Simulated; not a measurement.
# Nb_Sn in SnO2 (P4_2/mnm), charge 0, part 2 of 2

One charge state (0) of a substitutional impurity in SnO2 (P4_2/mnm), run in a cell of 72 host atoms with 1 Sn taken out and 1 Nb put in.

Plane-wave PAW DFT, r2SCAN; relaxation and single points of a defect supercell.

So far: Set-up; Geometry, r2SCAN.

## 2. Geometry, r2SCAN (continued)

Level of this step: plane-wave PAW DFT, r2SCAN; relaxation of all atoms of a defect supercell; PAW set soft_1.

Step by step:

| step | energy less that of the first step (eV) | largest force component (eV/Å) |
| --- | --- | --- |
| 1 | 0.0000 | 2.0563 |
| 2 | -1.4723 | 1.2306 |
| 3 | -1.8138 | 0.0782 |
| 4 | -1.8168 | 0.0437 |
| 5 | -1.8173 | 0.0027 |

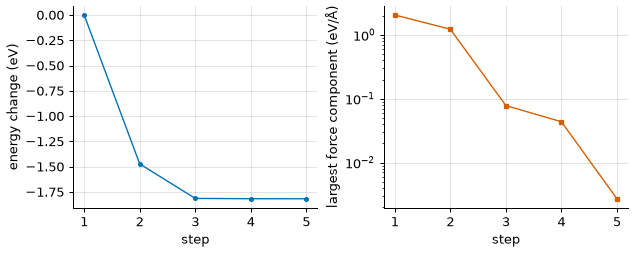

Energy and largest force along the relaxation.

The atoms that moved most (Å, from the sites as typed, ahead of the random displacement, the mean shift of all atoms taken out):

| atom | dx | dy | dz | length |
| --- | --- | --- | --- | --- |
| O18 | 0.020 | 0.020 | 0.000 | 0.029 |
| O71 | -0.021 | -0.020 | 0.000 | 0.029 |
| O34 | 0.007 | -0.009 | 0.005 | 0.012 |
| O45 | -0.007 | 0.008 | -0.005 | 0.012 |
| O51 | -0.008 | 0.007 | 0.005 | 0.012 |
| O28 | 0.008 | -0.007 | -0.005 | 0.012 |
| O9 | 0.008 | 0.005 | 0.003 | 0.010 |
| O70 | -0.008 | -0.005 | -0.003 | 0.010 |

The largest force component ends at 0.0027 eV/Å, within the tolerance of 0.02 eV/Å. The energy fell by 1.82 eV, counted from the randomly displaced start.

Neighbours of Nb68 at the end:

| atom | distance (Å) |
| --- | --- |
| O71 | 2.030 |
| O18 | 2.030 |
| O51 | 2.063 |
| O28 | 2.063 |
| O45 | 2.063 |
| O34 | 2.063 |
| Sn56 | 3.210 |
| Sn62 | 3.210 |

## 3. Single point on the relaxed structure

The relaxed structure is kept and the sampling changed to a 2×2×2 shifted mesh. This run also reports how far each state near the gap is spread, and the spin density at the nuclei.

The sampling is now a 2×2×2 shifted mesh.

The input, q0_M1.point/input.yaml:

```yaml
crystal:
  checkpoint: "../q0_M1.relax.run"
  host: checkpoint
basis:
  ecutwfc: 500
  xc_grid: 2
hamiltonian:
  xc: r2scan
  pseudopotentials: { kind: paw, paw: { folder: soft_1 } }
kpoints:
  mp_grid: { grid: [2, 2, 2], shift: [0.5, 0.5, 0.5] }
magnetization:
  spin_polarized: true
  initial_magnetization: 1
  spin_locking: { lock_magnetization: hard }
scf:
  occupations: { method: fermi_dirac, width: 0.01 }
  max_iter: 100
output:
  forces: true
  eigenvalues: true
  charged_corrections:
    epsilon: [4.6, 4.6, 4.91]
    static_epsilon: [13.48, 13.48, 10.42]
    defect_position: [0.5, 0.5, 0.666667]
  eigenstates: { localisation: true }
  populations: true
  efg: {}
checkpoint:
  read: "../q0_M1.relax.run"
  write: "../q0_M1.point.run"
  compress: false
  write_wavefunctions: false
  write_every: 100000
```

Command:

```sh
> dft run input.yaml --threads 4 --pin off --max-ram 15073MiB --backend cpu --events-out ev --progress --plain --runs-dir out
```

Numbers of over 12 decimals in the logs are rounded to 6 here.

The program printed:

```text
[...]
crystal.checkpoint: the structure is that of <dir>, a `relax` run, at its step 5: its result, under r2scan at a charge of 0 e; 72 atoms read, 0 with a starting moment; crystal.structure_sha256 for this input is
Nb, Sn: output.efg is read without spin–orbit coupling, which moves field gradients at and beside such atoms by some per cent and up to a factor of two; PAW files take it under magnetization.noncollinear and magnetization.spin_orbit
[...]
Crystal: 72 atoms, lattice volume = 869.415 Å³
Basis set: ecut = 500 eV, 22119 PW (Γ), exchange–correlation on 144×144×144 points (8 copies of the dense FFT grid, shifted against one another)
Bands: 384, of which v1, the nominal top of the filled ones, is band 312 counted from 1 (311 counted from 0)
Symmetry: 1 space group operations
[...]
k-points: 4 of 8 (time reversal used)
[...]
Stability of the state it starts from, as read at its close in the collinear treatment: not read, because the mixer in use, unlike msr1, does not test its closes by its own steps (another_mixer); its run was given moments
Starting moments: Σ|m| = 1 μB on 72 of 72 sites; this step starts from the density that it was given
[...]
SCF iter   7: F=-170758.284453 eV  HF=-170758.284453 eV  |F-HF|=1.63e-8  |Δ(HF+E_count)|=   5.07e-8  Δρ=2.11e-6 (↑2.11e-6 ↓2.11e-6)  dr2=9.46e-8  dr2_τ=1.55e-9  dr2_m=7.53e-10  M=1.000 μB ∫|m|=1.148 μB  ethr=1.61e-11  ⟨swp⟩=8.0  Hψ=11234  notcnv=0
SCF 1 converged in 7 iterations: F = -170758.284453 eV  dr2 = 9.46e-8
[...]
this state was not tested for a lower state beside it, because the mixer in use, unlike msr1, does not test its closes by its own steps (another_mixer; see scf.mixing.algorithm and scf.lower_state_search)
SCF converged after 7 iterations
Magnetization: 1.0000 μB (312.0000 up, 311.0000 down)
Absolute magnetization: 1.1513 μB (∫|ρ↑−ρ↓|, with the PAW one-centre terms)
[...]
Per-site moments (μB) at R_I (Å): [(0.000642517, 0.848956), (0.000367987, 0.847736), (0.000691664, 0.848968), [... 69 left out ...]
Free energy (F): -170758.284453 eV
[...]
Internal energy: -170758.284453 eV  (E = F + TS)
E sigma→0 (E₀):  -170758.284453 eV
Entropy (-TS):   -0.000000 eV (-0.000 meV/atom)
Fermi energy:    11.733563 (↑ 11.735962, ↓ 10.344675) eV
[...]
--- Forces (eV/Å), atoms counted from 1 ---
  atom   1  Sn    -0.00118087    -0.00050360    -0.00224912
  atom   2  Sn    -0.00021069     0.00007878     0.00840905
  [... 15 atoms left out ...]
  atom  18  O      0.00716661     0.00678526     0.00038968
  [... 9 atoms left out ...]
  atom  28  O     -0.00046054    -0.00559866     0.02748659
  [... 5 atoms left out ...]
  atom  34  O      0.00560966     0.00156859    -0.02846541
  [... 1 atom left out ...]
  atom  36  O     -0.00605313    -0.00516431     0.00079487
  [... 8 atoms left out ...]
  atom  45  O     -0.00587971    -0.00057730     0.02751897
  [... 5 atoms left out ...]
  atom  51  O      0.00084662     0.00590233    -0.02750212
  [... 4 atoms left out ...]
  atom  56  Sn    -0.00088747    -0.00081035     0.02688358
  [... 5 atoms left out ...]
  atom  62  Sn     0.00033841     0.00067773    -0.02632483
  [... 5 atoms left out ...]
  atom  68  Nb    -0.00042440    -0.00014981     0.00011433
  [... 2 atoms left out ...]
  atom  71  O     -0.00648258    -0.00695710     0.00049768
  [... 1 atom left out ...]
  max |Σ_I F_I| component: 7.84e-4 eV/Å
--- PAW observables at the nuclei: V_zz in 10²¹ V/m², potentials from the cell's mean, atoms counted from 1 ---
  [... 34 lines on atoms farther from the defect left out ...]
  atom  18  O  V_zz =    -7.087264   η = 0.4706   by run symmetry: allowed
            electrostatic potential = -626.872342 V   contact ρ = 2155.610111 e/Å³   contact ρ_s (e/Å³): all electrons -0.023124, valence -0.041663
  [... 18 lines on atoms farther from the defect left out ...]
  atom  28  O  V_zz =    -6.608340   η = 0.8381   by run symmetry: allowed
[...]
atom  34  O  V_zz =    -6.608132   η = 0.8381   by run symmetry: allowed
[...]
atom  36  O  V_zz =   -10.524438   η = 0.1155   by run symmetry: allowed
[...]
atom  45  O  V_zz =    -6.608261   η = 0.8380   by run symmetry: allowed
[...]
atom  51  O  V_zz =    -6.607696   η = 0.8381   by run symmetry: allowed
[...]
atom  56  Sn V_zz =    -5.075666   η = 0.7694   by run symmetry: allowed
[...]
atom  62  Sn V_zz =    -5.072688   η = 0.7714   by run symmetry: allowed
[...]
atom  68  Nb V_zz =    +9.819521   η = 0.9057   by run symmetry: allowed
[...]
atom  71  O  V_zz =    -7.084410   η = 0.4702   by run symmetry: allowed
[...]
--- Band table (eV; the first three rows and the last of 8) ---
[...]
[... further k-points left out ...]
--- Löwdin populations: 72 sites ---
  site symbol       q [e]    m [muB]
     0     Sn     12.1438     0.0020
     1     Sn     12.1439     0.0011
  [... 15 atoms left out ...]
    17      O      6.7925    -0.0116
  [... 9 atoms left out ...]
    27      O      6.7974    -0.0080
  [... 5 atoms left out ...]
    33      O      6.7974    -0.0080
  [... 1 atom left out ...]
    35      O      6.8625     0.0010
  [... 8 atoms left out ...]
    44      O      6.7974    -0.0080
  [... 5 atoms left out ...]
    50      O      6.7974    -0.0080
  [... 4 atoms left out ...]
    55     Sn     12.1681     0.0407
  [... 5 atoms left out ...]
    61     Sn     12.1681     0.0407
  [... 5 atoms left out ...]
    67     Nb     11.4663     0.8755
  [... 2 atoms left out ...]
    70      O      6.7924    -0.0116
  [... 1 atom left out ...]
  spilling = 0.004999 (of n_electrons = 623.000000)
```

Elapsed: 6.2 min, on 4 threads of Arm Neoverse V2, shared host; peak memory 8.1 GiB; 23 min of CPU time.

Under r2SCAN at a 2×2×2 shifted mesh the largest force component on this structure is 0.03 eV/Å.

States next to the filling edge at the first k-point, on the run's own zero (eigenstates.tsv). The participation number counts the atoms that a state is spread over, of 72; bands count from 0.

| spin | band | energy (eV) | occupation | participation | largest share on | share |
| --- | --- | --- | --- | --- | --- | --- |
| down | 305 | 8.335 | 1.00 | 35.0 | O72 | 0.05 |
| down | 306 | 8.347 | 1.00 | 38.6 | O24 | 0.04 |
| down | 307 | 8.429 | 1.00 | 32.5 | O59 | 0.06 |
| down | 308 | 8.443 | 1.00 | 34.0 | O29 | 0.04 |
| down | 309 | 8.456 | 1.00 | 46.3 | O33 | 0.03 |
| down | 310 | 8.778 | 1.00 | 48.7 | O21 | 0.02 |
| down | 311 | 11.909 | 0.00 | 68.5 | Sn1 | 0.02 |
| down | 312 | 13.238 | 0.00 | 9.9 | Nb68 | 0.30 |
| down | 313 | 13.298 | 0.00 | 4.5 | Nb68 | 0.46 |
| down | 314 | 13.304 | 0.00 | 45.9 | Nb68 | 0.06 |
| down | 315 | 13.698 | 0.00 | 24.0 | Nb68 | 0.17 |
| up | 306 | 8.347 | 1.00 | 38.8 | O24 | 0.04 |
| up | 307 | 8.430 | 1.00 | 33.1 | O59 | 0.06 |
| up | 308 | 8.442 | 1.00 | 34.1 | O29 | 0.04 |
| up | 309 | 8.457 | 1.00 | 47.6 | O27 | 0.03 |
| up | 310 | 8.779 | 1.00 | 48.8 | O21 | 0.02 |
| up | 311 | 11.568 | 1.00 | 2.3 | Nb68 | 0.65 |
| up | 312 | 11.901 | 0.00 | 68.9 | Sn1 | 0.02 |
| up | 313 | 12.941 | 0.00 | 2.9 | Nb68 | 0.57 |
| up | 314 | 13.169 | 0.00 | 4.4 | Nb68 | 0.46 |
| up | 315 | 13.412 | 0.00 | 16.8 | Nb68 | 0.22 |
| up | 316 | 13.509 | 0.00 | 48.9 | Sn14 | 0.05 |

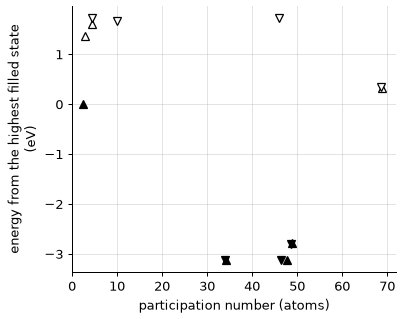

States next to the filling edge at the first k-point: energy against spread. Filled marks are occupied, open marks empty; triangles up and down are the spins.

Under r2SCAN at the first k-point of a 2×2×2 shifted mesh, the highest filled state is spin up, spread over 2 of 72 atoms, and the lowest empty one, 0.33 eV above it, is spin up, spread over 69 of 72 atoms.

Valence electrons by atom (Löwdin), nearest atoms first, with the excess over far atoms of the same element, which can also hold differences between inequivalent host sites (the log counts sites from 0):

| atom | distance from the centre (Å) | electrons | excess |
| --- | --- | --- | --- |
| Nb68 | 0.00 | 11.466 | - |
| O71 | 2.03 | 6.792 | -0.071 |
| O18 | 2.03 | 6.792 | -0.071 |
| O28 | 2.06 | 6.797 | -0.066 |
| O34 | 2.06 | 6.797 | -0.066 |
| O45 | 2.06 | 6.797 | -0.066 |
| O51 | 2.06 | 6.797 | -0.066 |
| Sn62 | 3.21 | 12.168 | 0.024 |

The largest moments in the atoms' spheres: Nb68 0.45, Sn62 0.01, Sn56 0.01, O71 -0.01, O18 -0.01, O39 0.01 μB.

Contact couplings A = (2/3) μ0 ge μB gN μN ρs / (2S h), for each element's most abundant magnetic isotope:

| atom | isotope | distance from the centre (Å) | contact spin density (e/Å³) | A (MHz) |
| --- | --- | --- | --- | --- |
| Sn56 | 119Sn | 3.21 | 6.88 | -1709.2 |
| Sn62 | 119Sn | 3.21 | 6.88 | -1709.2 |
| Sn25 | 119Sn | 3.72 | 1.32 | -328.1 |
| Sn31 | 119Sn | 3.72 | 1.32 | -328.0 |
| Sn49 | 119Sn | 3.72 | 1.32 | -328.0 |
| Sn43 | 119Sn | 3.72 | 1.32 | -328.0 |
| Nb68 | 93Nb | 0.00 | -1.47 | -238.5 |
| Sn1 | 119Sn | 5.87 | 0.361 | -89.6 |
| Sn55 | 119Sn | 5.86 | 0.360 | -89.5 |
| Sn8 | 119Sn | 7.45 | 0.233 | -58.0 |

From the caveats of place-levels on the r2SCAN run of this state at a 2×2×2 shifted mesh, each cut to its opening words:

- charge 0 (1 μB): a band-filling correction moves a carrier to the host's band edge, which changes its energy by -0.667 eV
- charge 0 (1 μB): flagged: stability check not made

## 4. Summary of results

| Property | Result |
| --- | --- |
| charge | 0 |
| total moment | 1.00 μB, locked in the input |
| energy gained in the first finished relaxation of this state as set up | 1.82 eV, from the randomly displaced start |
| largest displacement from the ideal sites | 0.03 Å |
| neighbours of Nb68 | O 2.03, O 2.03, O 2.06, O 2.06, O 2.06, O 2.06 Å |
| move of Nb68 off its site | 0.00 Å |
| highest filled state at the first k-point | spin up, spread over 2 of 72 atoms |
| lowest empty state at the first k-point | 0.33 eV above it, spin up, spread over 69 of 72 atoms |

**Reading.** At charge 0 the cell relaxes by 1.82 eV from its start (a figure that depends in part on that start) in its first finished relaxation; after the last one (r2SCAN) atoms stand up to 0.03 Å from the ideal sites; at the first k-point the highest filled state is spread over 2 of 72 atoms and the lowest empty one lies 0.33 eV above it. place-levels (r2SCAN) holds charge 0 at 1 μB, and puts (+1/0) at 1.82 eV (with band filling) (no change of the lowest state) and (0/−1) at 1.81 eV (with band filling) (no change of the lowest state) above the valence top, with a gap of 1.80 eV. The energy fell by 1.817 eV from the randomly displaced start; against the sites as typed, O18 ends farthest off, by 0.03 Å, once the mean shift is taken out. Under r2SCAN at a 2×2×2 shifted mesh, the place-levels run that reads this state adds a band-filling term of -0.67 eV, which it does where it finds carriers beyond a band edge of the host. What this leaves open: r2SCAN makes the gap too small and tends to spread out bound carriers; spin–orbit coupling, which can matter with heavy atoms, is left out.

[Logs are printed without paths, hosts, clocks, repeated set-up lines and the standing remarks that a program may print on its own settings, such as how far it seeks lower states.]

[Hosts, paths, dates, database ids (printed as entryN), source tags and the programs' standing remarks are cut or masked in the printed files.]

[A defect's name tells the site on which it was built; relaxed atoms can leave that site.]

[For some hosts the program warned that the k-mesh of the response run may be too coarse for force constants and the static dielectric constant; such warnings are not shown here.]
